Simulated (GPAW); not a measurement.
Two runs on NaYS2 (R-3m).

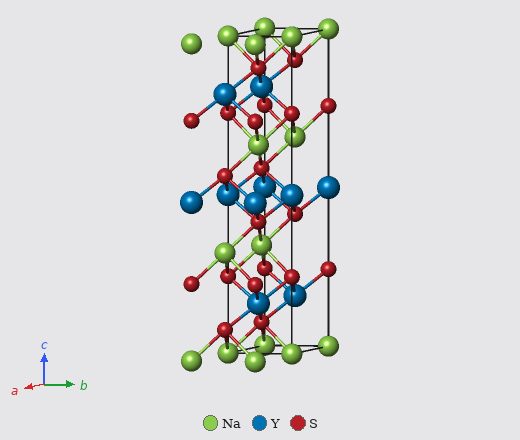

The structure (sodium green, yttrium blue, sulfur red). Bonds to atoms that aren't drawn are left out. 2×1×1 conventional cells are drawn. Some periodic images of atoms are drawn too.

It takes space group R-3m (No. 166, trigonal). Conventional cell: a = 3.960 Å, b = 3.960 Å, c = 19.867 Å, α = 90.00°, β = 90.00°, γ = 120.00°. Nearest to Na lie 6 S at 2.91 Å. Nearest to Y lie 6 S at 2.74 Å. Nearest to S lie 3 Y at 2.74 Å and 3 Na at 2.91 Å. Farther neighbours and most contacts between anions are not listed.

```xyz
4
Lattice="1.9802 1.1433 6.6223 -1.9802 1.1433 6.6223 0.0000 -2.2865 6.6223" Properties=species:S:1:pos:R:3 pbc="T T T"
Na    0.0000    0.0000    0.0000
Y     0.0000    0.0000    9.9335
S     0.0000    0.0000    4.8197
S     0.0000    0.0000   15.0473
```

The cell and positions come from the Crystallography Open Database and are kept as given unless a step says otherwise.

The first (GPAW, G0W0 on LDA, PAW, 4×4×4 mesh, 94 bands, screening to 60 eV, Godby-Needs plasmon pole) moved the gap on the mesh from 2.11 eV to 3.55 eV.

Question: What gap does the second give (GPAW, one-shot HSE06 on LDA, PAW, 4×4×4 mesh, static)?

3.44 eV, that is −0.12 eV from the first. A hybrid holds a fixed share of exchange, and no screening is computed.

Measured cost of this study's runs, whether or not they are used above (GPAW, NaYS2, 4 atoms, cutoff 450 eV), all on 4 MPI ranks of Arm Neoverse V2, shared host:

| run | level | k-mesh | bands | screening cutoff | frequencies | wall time |
| --- | --- | --- | --- | --- | --- | --- |
| SCF | LDA | 8×8×8 | – | – | – | 31 s |
| states at fixed density | LDA | 4×4×4 | 214 | – | – | 42 s |
| G0W0 | LDA | 4×4×4 | 94 | 60 eV | plasmon pole | 1.9 min |
| hybrid levels | HSE06 on LDA | 4×4×4 | – | – | – | 4.6 s |

Each time is that of one step. Some steps read the files of earlier runs, which need not all be listed here.

[Paths, hosts, dates, memory and timing lines, banners, echoed tables and standing remarks are left out of the program output.]

[Logs are printed without paths, hosts, clocks, repeated set-up lines and the standing remarks that a program may print on its own settings, such as how far it seeks lower states.]

[Runs of the session that timed out or met a known fault of the program may be left out.]

[Hosts, paths, dates, database ids (printed as entryN), source tags and the programs' standing remarks are cut or masked in the printed files.]
